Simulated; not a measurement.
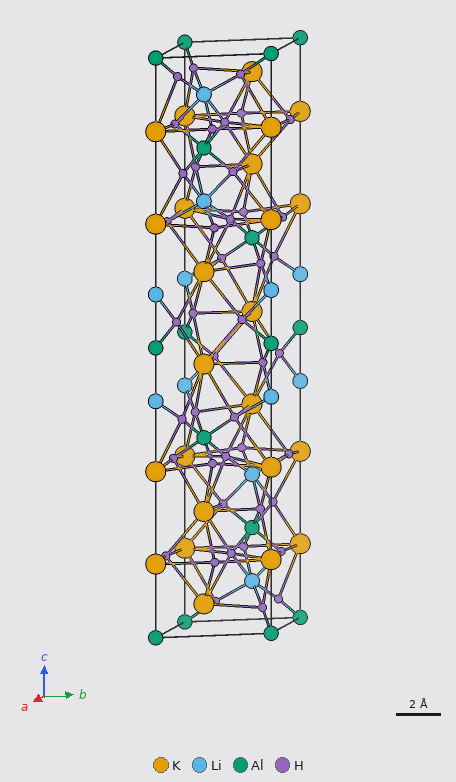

Figure 1. The input geometry (ball-and-stick view of the cell 3 times as large as that of the calculation, set on its symmetry axes, seen slightly off an axis).

## Run report: K$_{2}$LiAlH$_{6}$, field-gradient calculation

- system: K$_{2}$LiAlH$_{6}$ (R-3m, 20 atoms in the cell)
- method: DFT, revPBE, plane waves, PAW, no spin polarisation

The structure derives from a Materials Project entry.

Output:
```
basis.fft_grid_basis auto: the FFT boxes are laid along the combinations [[1, 0, -1], [0, 1, -1], [0, 0, 1]] of the cell's own vectors, 5.548, 5.548 and 9.567 Å long. The dense box has 45×45×75 points. Along the cell's own vectors, as sized, it would have 75×75×75, 2.78 times as many. Of the 12 symmetry operations that the crystal satisfies within crystal.symmetry.tolerance (time reversal apart; of a slab, those that keep its plane) the dense box along the cell's own vectors carries 12, and the one as laid loses 8 of those. basis.fft_grid_basis: typed keeps the cell's own vectors: state it where this run's energies or levels are differenced outside the engine with another run's, or held beside a run that keeps those vectors.
Engine: dft, x86_64-unknown-linux-gnu
Pseudopotentials: kind: paw
Pseudopotential: K, paw, valence charge 9, recommended cutoff 420 eV (normal), K.paw
Pseudopotential: Li, paw, valence charge 3, recommended cutoff 420 eV (normal), Li.paw
Pseudopotential: Al, paw, valence charge 3, recommended cutoff 420 eV (normal), Al.paw
Pseudopotential: H, paw, valence charge 1, recommended cutoff 420 eV (normal), H.paw
Functional definition: revPBE
  parameter kappa = 1.245
  parameter beta = 0.06672455060314922
  exchange = pbe_x(kappa = kappa, mu = beta*pi^2/3)
  correlation = pbe_c(beta = beta)
Crystal: 20 atoms, lattice volume = 240.331 Å³
Basis set: ecut = 549.6700021689576 eV, 7049 PW (Γ), FFT grids on a1−a3, a2−a3, a3, exchange–correlation on 90×90×150 points (8 copies of the dense FFT grid, shifted against one another)
Bands: 50, of which v1, the nominal top of the filled ones, is band 30 counted from 1 (29 counted from 0)
Symmetry: 12 space group operations
Space group: R-3m (ITA 166), of the structure as read, at distance tolerance 6.2e-5 Å
k-points: 65 of 512
Non-local potential: K, projectors of the file, l = 0: 3, l = 1: 2, l = 2: 2
Non-local potential: Li, projectors of the file, l = 0: 3, l = 1: 2, l = 2: 1
Non-local potential: Al, projectors of the file, l = 0: 2, l = 1: 2, l = 2: 1
Non-local potential: H, projectors of the file, l = 0: 2, l = 1: 1
PAW form: soft (Blöchl's): semilocal exchange-correlation on the pseudo side does not see the compensation charge
PAW frozen core: K, regenerated for the run's functional, and the local potential with it (the file was generated under x = pbe(κ = 0.804, μ = 0.2195149727645171), c = pbe(β = 0.06672455060314922))
PAW frozen core: Al, regenerated for the run's functional, and the local potential with it (the file was generated under x = pbe(κ = 0.804, μ = 0.2195149727645171), c = pbe(β = 0.06672455060314922))
PAW one-centre angular grid: K, 110 points (default); XC on 64 Gauss nodes
PAW one-centre angular grid: Li, 110 points (default); XC on 64 Gauss nodes
PAW one-centre angular grid: Al, 110 points (default); XC on 64 Gauss nodes
PAW one-centre angular grid: H, 110 points (default); XC on 64 Gauss nodes
Initial density: superposition of atomic densities (neutral atoms: chi_scale 0, normalization atom), corrected by the library's trained network
Initial wavefunctions: pseudopotential atomic-orbital guess
Functional: x = revpbe(κ = 1.245, μ = 0.2195149727645171), c = pbe(β = 0.06672455060314922)
SCF iter   1: F=—  HF=-7849.595224 eV  |F-HF|=—  |Δ(HF+E_count)|=         —  Δρ=4.10e-3  dr2=3.19e-2  ethr=1.77e-3  ⟨swp⟩=7.8  Hψ=16627  notcnv=0  defer=415
preconditioner: auto → Resta (q_TF=auto, 2.165 Å⁻¹)  ε∞=2.3  [insulator: Δε(μ)=2.909 eV  Ē_g=14.284 eV  σ=0.020 eV  W_gap=1.00  n_scr=36 (ndim 8)  ℏωp=16.6 eV  f_vac=0.000  D(μ)=0.00/eV (n_scr^D=0)  ε∞_Penn≈2.3]
SCF iter   2: F=—  HF=-7849.586879 eV  |F-HF|=—  |Δ(HF+E_count)|=   8.35e-3  Δρ=1.88e-3  dr2=6.89e-3  ethr=5.31e-5  ⟨swp⟩=2.3  Hψ=4434  notcnv=0  defer=912
SCF iter   3: F=—  HF=-7849.586423 eV  |F-HF|=—  |Δ(HF+E_count)|=   4.56e-4  Δρ=2.25e-4  dr2=8.96e-5  ethr=1.15e-5  ⟨swp⟩=2.0  Hψ=3486  notcnv=0  defer=917
SCF iter   4: F=—  HF=-7849.586550 eV  |F-HF|=—  |Δ(HF+E_count)|=   1.26e-4  Δρ=4.79e-5  dr2=4.62e-6  ethr=1.49e-7  ⟨swp⟩=2.0  Hψ=3893  notcnv=0  defer=917
SCF iter   5: F=—  HF=-7849.586557 eV  |F-HF|=—  |Δ(HF+E_count)|=   7.20e-6  Δρ=1.14e-5  dr2=3.07e-7  ethr=7.71e-9  ⟨swp⟩=2.0  Hψ=4153  notcnv=0  defer=917
SCF iter   6: F=-7849.586558 eV  HF=-7849.586558 eV  |F-HF|=2.16e-8  |Δ(HF+E_count)|=   7.35e-7  Δρ=2.70e-6  dr2=1.75e-8  ethr=1.67e-10  ⟨swp⟩=14.7  Hψ=19693  notcnv=0
SCF 1 converged in 6 iterations: F = -7849.586558 eV  dr2 = 1.75e-8
  greatest PAW one-centre occupation: 0.999 electrons in one spin orbital (limit 2), on the Li atom at site 5 (counted from 0), in its partial waves of l = 0
```

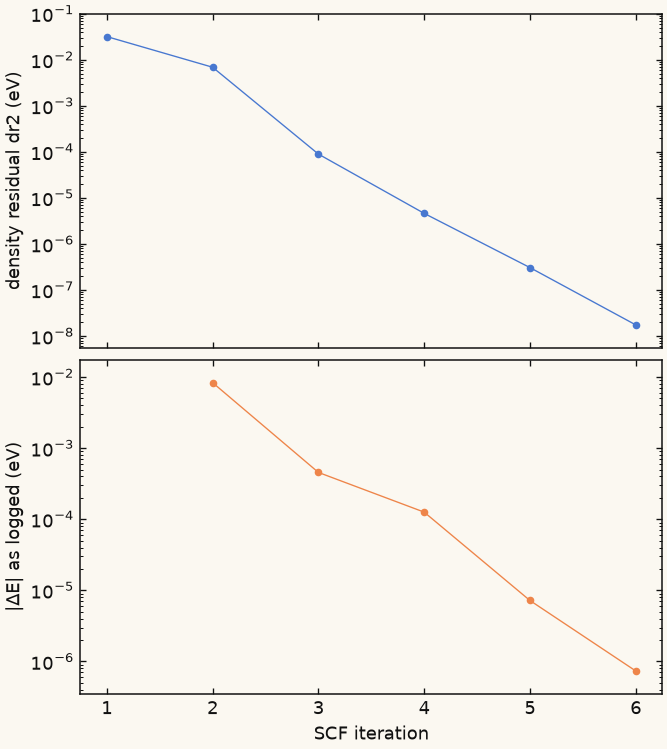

Figure 2. Convergence of the self-consistent field: density residual dr2 and size of the energy change against the SCF iteration. The residual falls at every step.

```
SCF converged after 6 iterations
Free energy (F): -7849.586558 eV
Harris-Foulkes:  -7849.586558 eV  (|F-HF|=2.16e-8)
Internal energy: -7849.586558 eV  (E = F + TS)
E sigma→0 (E₀):  -7849.586558 eV
Fermi energy:    4.305081 eV
--- Per-component energies (eV) ---
  E_band       = -614.248239
  E_kinetic    = 1283.668386
  E_local      = -2627.859509  (includes V_loc(G=0)·N_el)
  E_nonlocal   = 18.084320
  E_hartree    = 880.163860
  E_xc         = -759.552301
  E_vxc        = -894.505615  (∫ρ·V_xc dr)
  E_paw        = -4125.301868  (= ΣΔE_a)
  E_vpaw       = -153.962546  (= ΣTr[D̂ρ^β])
  E_aug_tail   = -0.002452  (compensation charges beyond the density's cutoff)
  E_ewald      = -2518.613890
  E_core_change = -0.173104  (= ΣΔE_core)
  E_smearing   = -0.000000  (= −TS)
  E_closure    = 0.000000  (closes the sum)
  Σ components = -7849.586558   (vs F -7849.586558, Δ=0.00e0)
--- Forces (eV/Å), atoms counted from 1 ---
  atom   1  K     -0.00000000     0.00000000    -0.00390381
  atom   2  K      0.00000000    -0.00000000     0.00390381
  atom   3  K      0.00000000    -0.00000000    -0.01395685
  atom   4  K     -0.00000000     0.00000000     0.01395685
  atom   5  Li     0.00000000    -0.00000000    -0.04449427
  atom   6  Li    -0.00000000     0.00000000     0.04449427
  atom   7  Al     0.00000000     0.00000000    -0.00000000
  atom   8  Al    -0.00000000    -0.00000000     0.00000000
  atom   9  H     -0.00000000     0.07469867     0.04735682
  atom  10  H      0.06469095    -0.03734934     0.04735682
  atom  11  H     -0.06469095    -0.03734934     0.04735682
  atom  12  H      0.06469095     0.03734934    -0.04735682
  atom  13  H      0.00000000    -0.07469867    -0.04735682
  atom  14  H     -0.06469095     0.03734934    -0.04735682
  atom  15  H      0.00000000    -0.07705264     0.04908837
  atom  16  H     -0.06672955     0.03852632     0.04908837
  atom  17  H      0.06672955    -0.03852632    -0.04908837
  atom  18  H     -0.00000000     0.07705264    -0.04908837
  atom  19  H     -0.06672955    -0.03852632    -0.04908837
  atom  20  H      0.06672955     0.03852632     0.04908837
  max |Σ_I F_I| component: 1.39e-17 eV/Å
--- Stress (GPa, compression-positive) ---
        2.739014       0.000000      -0.000000
        0.000000       2.739014      -0.000000
       -0.000000      -0.000000       2.709911
  P = ⅓ Tr σ = 2.7293 GPa (27.293 kbar)
--- PAW observables at the nuclei: V_zz in 10²¹ V/m², potentials from the cell's mean, atoms counted from 1 ---
  atom   1  K  V_zz =    +0.176318   η = 0.0000   by run symmetry: allowed   C_q = +0.2571 MHz
            electrostatic potential = -2062.476106 V   contact ρ = 34786.820085 e/Å³
  atom   2  K  V_zz =    +0.176318   η = 0.0000   by run symmetry: allowed   C_q = +0.2571 MHz
            electrostatic potential = -2062.476106 V   contact ρ = 34786.820085 e/Å³
  atom   3  K  V_zz =    +0.537636   η = 0.0000   by run symmetry: allowed   C_q = +0.7839 MHz
            electrostatic potential = -2062.352843 V   contact ρ = 34786.939734 e/Å³
  atom   4  K  V_zz =    +0.537636   η = 0.0000   by run symmetry: allowed   C_q = +0.7839 MHz
            electrostatic potential = -2062.352843 V   contact ρ = 34786.939734 e/Å³
  atom   5  Li V_zz =    +0.020481   η = 0.0000   by run symmetry: allowed   C_q = -0.0199 MHz
            electrostatic potential = -165.546932 V   contact ρ = 94.844270 e/Å³
  atom   6  Li V_zz =    +0.020481   η = 0.0000   by run symmetry: allowed   C_q = -0.0199 MHz
            electrostatic potential = -165.546932 V   contact ρ = 94.844270 e/Å³
  atom   7  Al V_zz =    -0.036481   η = 0.0000   by run symmetry: allowed   C_q = -0.1293 MHz
            electrostatic potential = -1224.329406 V   contact ρ = 10088.774793 e/Å³
  atom   8  Al V_zz =    -0.683198   η = 0.0000   by run symmetry: allowed   C_q = -2.4218 MHz
            electrostatic potential = -1224.825315 V   contact ρ = 10088.789765 e/Å³
  atom   9  H  V_zz =    +0.644816   η = 0.0325   by run symmetry: allowed   C_q = +0.0446 MHz
            electrostatic potential = -40.123820 V   contact ρ = 2.960506 e/Å³
  atom  10  H  V_zz =    +0.644816   η = 0.0325   by run symmetry: allowed   C_q = +0.0446 MHz
            electrostatic potential = -40.123820 V   contact ρ = 2.960506 e/Å³
  atom  11  H  V_zz =    +0.644816   η = 0.0325   by run symmetry: allowed   C_q = +0.0446 MHz
            electrostatic potential = -40.123820 V   contact ρ = 2.960506 e/Å³
  atom  12  H  V_zz =    +0.644816   η = 0.0325   by run symmetry: allowed   C_q = +0.0446 MHz
            electrostatic potential = -40.123820 V   contact ρ = 2.960506 e/Å³
  atom  13  H  V_zz =    +0.644816   η = 0.0325   by run symmetry: allowed   C_q = +0.0446 MHz
            electrostatic potential = -40.123820 V   contact ρ = 2.960506 e/Å³
  atom  14  H  V_zz =    +0.644816   η = 0.0325   by run symmetry: allowed   C_q = +0.0446 MHz
            electrostatic potential = -40.123820 V   contact ρ = 2.960506 e/Å³
  atom  15  H  V_zz =    +0.525538   η = 0.2499   by run symmetry: allowed   C_q = +0.0363 MHz
            electrostatic potential = -40.188740 V   contact ρ = 2.978697 e/Å³
  atom  16  H  V_zz =    +0.525538   η = 0.2499   by run symmetry: allowed   C_q = +0.0363 MHz
            electrostatic potential = -40.188740 V   contact ρ = 2.978697 e/Å³
  atom  17  H  V_zz =    +0.525538   η = 0.2499   by run symmetry: allowed   C_q = +0.0363 MHz
            electrostatic potential = -40.188740 V   contact ρ = 2.978697 e/Å³
  atom  18  H  V_zz =    +0.525538   η = 0.2499   by run symmetry: allowed   C_q = +0.0363 MHz
            electrostatic potential = -40.188740 V   contact ρ = 2.978697 e/Å³
  atom  19  H  V_zz =    +0.525538   η = 0.2499   by run symmetry: allowed   C_q = +0.0363 MHz
            electrostatic potential = -40.188740 V   contact ρ = 2.978697 e/Å³
  atom  20  H  V_zz =    +0.525538   η = 0.2499   by run symmetry: allowed   C_q = +0.0363 MHz
            electrostatic potential = -40.188740 V   contact ρ = 2.978697 e/Å³
--- Band table (eV; the first three rows and the last of 65) ---
  k-point 0: bands = ["-42.1016", "-42.1016", "-26.4429", "-26.4283", "-26.3287", "-26.3026", "-9.9904", "-9.9724", "-9.9724", "-9.9420", "-9.9165", "-9.9165", "-9.8776", "-9.8452", "-9.8452", "-9.7642", "-9.7642", "-9.7548", "-3.8392", "-3.1946", "-0.9889", "0.0553", "0.0553", "0.0580", "0.5855", "0.5855", "1.6071", "1.6071", "2.5295", "2.5295", "5.7317", "6.9210", "7.8450", "8.1710", "8.1910", "8.8300", "8.8300", "8.9469", "8.9469", "9.1392", "9.1392", "9.3202", "9.3202", "10.4591", "10.5778", "10.5778", "10.7390", "11.5033", "11.5033", "11.8690"]
  k-point 1: bands = ["-42.1016", "-42.1016", "-26.4421", "-26.4286", "-26.3280", "-26.3036", "-10.0025", "-9.9820", "-9.9774", "-9.9523", "-9.9294", "-9.9227", "-9.8587", "-9.8440", "-9.8353", "-9.7666", "-9.7594", "-9.7551", "-3.7673", "-3.1693", "-0.9280", "-0.0027", "0.0827", "0.0891", "0.4485", "0.5655", "1.5440", "1.6800", "2.4334", "2.5287", "5.9743", "7.0935", "8.0069", "8.1671", "8.2006", "8.6519", "8.7044", "8.7434", "8.8343", "9.0078", "9.2452", "9.2676", "9.5604", "10.3932", "10.5218", "10.6093", "11.1302", "11.1847", "11.4582", "11.6270"]
  k-point 2: bands = ["-42.1016", "-42.1016", "-26.4401", "-26.4294", "-26.3258", "-26.3063", "-10.0358", "-10.0079", "-9.9872", "-9.9606", "-9.9395", "-9.9295", "-9.8556", "-9.8389", "-9.8256", "-9.7613", "-9.7505", "-9.7502", "-3.5803", "-3.1064", "-0.7678", "-0.1623", "0.1370", "0.1544", "0.1725", "0.5186", "1.4248", "1.8662", "2.1826", "2.5126", "6.5189", "7.4298", "7.7727", "8.0810", "8.2228", "8.5234", "8.5682", "8.8216", "8.8880", "9.1095", "9.2479", "9.3946", "9.7848", "10.0723", "10.3363", "10.5879", "10.9184", "11.4314", "11.4916", "11.5907"]
  k-point 64: bands = ["-42.1016", "-42.1016", "-26.4421", "-26.4292", "-26.3286", "-26.3027", "-10.0020", "-9.9607", "-9.9607", "-9.9377", "-9.9377", "-9.9152", "-9.8687", "-9.8312", "-9.8312", "-9.7805", "-9.7687", "-9.7687", "-3.6454", "-3.4598", "-0.6525", "-0.2387", "0.2131", "0.2131", "0.3106", "0.3106", "2.0586", "2.0586", "2.1729", "2.1729", "6.1374", "6.6232", "7.7500", "8.1463", "8.6797", "8.6797", "8.7275", "8.7455", "8.7816", "8.7816", "9.5247", "9.5247", "9.9865", "9.9865", "10.3723", "10.3723", "10.5721", "10.5721", "11.9691", "11.9691"]
--- Löwdin populations: 20 sites ---
  site symbol       q [e]
     0      K      8.1271
     1      K      8.1271
     2      K      8.1738
     3      K      8.1738
     4     Li      2.2677
     5     Li      2.2677
     6     Al      2.8566
     7     Al      3.0086
     8      H      1.3924
     9      H      1.3924
    10      H      1.3924
    11      H      1.3924
    12      H      1.3924
    13      H      1.3924
    14      H      1.3868
    15      H      1.3868
    16      H      1.3868
    17      H      1.3868
    18      H      1.3868
    19      H      1.3868
  spilling = 0.005370 (of n_electrons = 60.000000)
```

File populations.tsv:
```
# site	symbol	l	j	q
# orbitals = lowdin
# n_electrons = 60.000000
# spilling = 0.005370
0	K	0_3S	-	1.974255
0	K	0_4S	-	0.167260
0	K	1_3P	-	5.985577
1	K	0_3S	-	1.974255
1	K	0_4S	-	0.167260
1	K	1_3P	-	5.985577
2	K	0_3S	-	1.974474
2	K	0_4S	-	0.214650
2	K	1_3P	-	5.984694
3	K	0_3S	-	1.974474
3	K	0_4S	-	0.214650
3	K	1_3P	-	5.984694
4	Li	0_1S	-	1.953441
4	Li	0_2S	-	0.314288
5	Li	0_1S	-	1.953441
5	Li	0_2S	-	0.314288
6	Al	0_3S	-	0.718790
6	Al	1_3P	-	2.137806
7	Al	0_3S	-	0.722576
7	Al	1_3P	-	2.286034
8	H	0_1S	-	1.392423
9	H	0_1S	-	1.392423
10	H	0_1S	-	1.392423
11	H	0_1S	-	1.392423
12	H	0_1S	-	1.392423
13	H	0_1S	-	1.392423
14	H	0_1S	-	1.386801
15	H	0_1S	-	1.386801
16	H	0_1S	-	1.386801
17	H	0_1S	-	1.386801
18	H	0_1S	-	1.386801
19	H	0_1S	-	1.386801
```

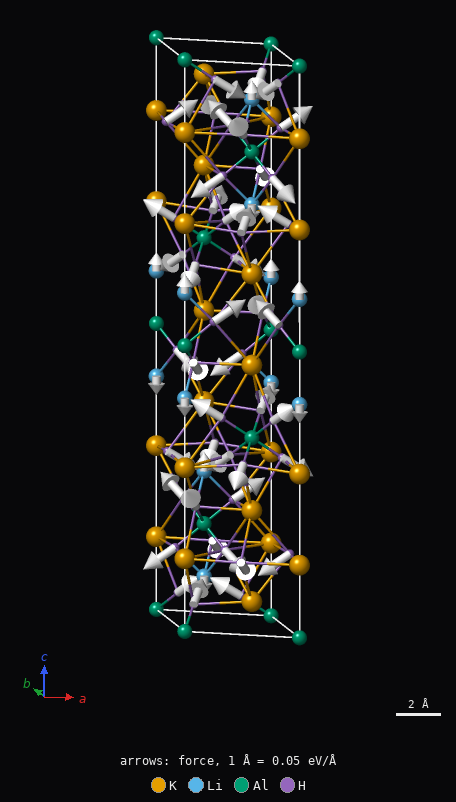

Figure 3. Forces on the atoms as white arrows (ball-and-stick view of the cell 3 times as large as that of the calculation, set on its symmetry axes, seen slightly off an axis); the smallest are left out. The largest act on all 12 H atoms (0.09 eV/Å); Li5, Li6 (0.04 eV/Å). Atoms are counted from 1 in the order of the input and aren't labelled in the picture. The geometry is not a stationary point of this energy.

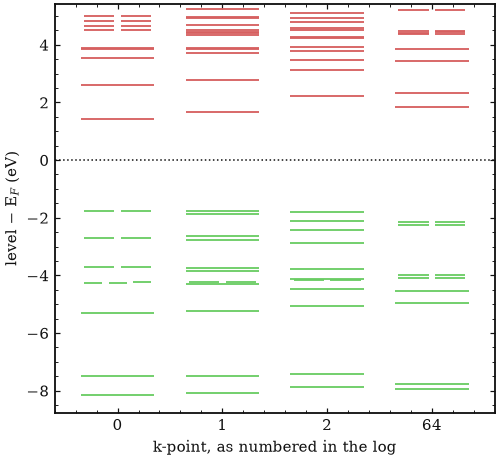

Figure 4. Kohn–Sham levels near the Fermi level (dotted) at the few k-points that the log prints; levels within 0.02 eV of each other stand side by side. Among these points the highest filled and lowest empty levels are 3.20 eV apart; the gap on the full mesh, 2.88 eV, has an edge at a point that isn't printed.

This output came from the following input.

Input file:
```yaml
crystal:
  lattice:
    - [2.7742015112, 1.6016859893, 9.0145336262]
    - [-2.7742015112, 1.6016859893, 9.0145336262]
    - [0.0, -3.2033719786, 9.0145336262]
  atoms:
    - { symbol: K, position: [0.12709566, 0.12709566, 0.12709566] }
    - { symbol: K, position: [0.87290434, 0.87290434, 0.87290434] }
    - { symbol: K, position: [0.28651616, 0.28651616, 0.28651616] }
    - { symbol: K, position: [0.71348384, 0.71348384, 0.71348384] }
    - { symbol: Li, position: [0.40787708, 0.40787708, 0.40787708] }
    - { symbol: Li, position: [0.59212292, 0.59212292, 0.59212292] }
    - { symbol: Al, position: [0.0, 0.0, 0.0] }
    - { symbol: Al, position: [0.5, 0.5, 0.5] }
    - { symbol: H, position: [0.18841061, 0.18841061, 0.73501986] }
    - { symbol: H, position: [0.18841061, 0.73501986, 0.18841061] }
    - { symbol: H, position: [0.73501986, 0.18841061, 0.18841061] }
    - { symbol: H, position: [0.26498014, 0.81158939, 0.81158939] }
    - { symbol: H, position: [0.81158939, 0.81158939, 0.26498014] }
    - { symbol: H, position: [0.81158939, 0.26498014, 0.81158939] }
    - { symbol: H, position: [0.39505668, 0.39505668, 0.82786972] }
    - { symbol: H, position: [0.39505668, 0.82786972, 0.39505668] }
    - { symbol: H, position: [0.60494332, 0.17213028, 0.60494332] }
    - { symbol: H, position: [0.60494332, 0.60494332, 0.17213028] }
    - { symbol: H, position: [0.17213028, 0.60494332, 0.60494332] }
    - { symbol: H, position: [0.82786972, 0.39505668, 0.39505668] }
kpoints:
  mp_grid: { grid: [8, 8, 8] }
scf:
  occupations: { method: fermi_dirac, width: 0.02 }
hamiltonian:
  xc: revpbe
  pseudopotentials: { kind: paw }
output:
  forces: true
  stress: true
  populations: true
  efg:
    quadrupole_moments_barn: { K: 0.0603, Li: -0.0401, Al: 0.1466, H: 0.00285783 }
    contact_densities: true
basis:
  ecutwfc: "40.4 Ry"
```

Run as:
```bash
dft run input.yaml --threads 1 --pin off --max-ram 2560MiB --backend cpu --events-out ev --progress --plain --runs-dir out
```

Results in brief:

```tsv
quantity	value
outcome	converged
space group (tolerance 0.01 Å)	R-3m (166)
electrons treated	60
free energy	−7849.5866 eV
Fermi energy	4.305 eV
gap on the k-point mesh	2.88 eV
pressure	2.73 GPa
field gradient V_zz (10²¹ V/m²)	K 0.18, K 0.18, K 0.54, K 0.54, Li 0.0205, Li 0.0205, Al −0.0365, Al −0.68 (the first 8 of 20 sites)
largest force (length of the vector)	0.091 eV/Å
hardware	1 thread of AMD EPYC (Zen 3), 64 GiB of memory available, shared host
wall time	53 s
peak memory	1.1 GiB
```

Remarks:

Settings chosen away from the usual ones: basis.ecutwfc = "40.4 Ry", kpoints.mp_grid.grid = [8, 8, 8], hamiltonian.xc = "revpbe".
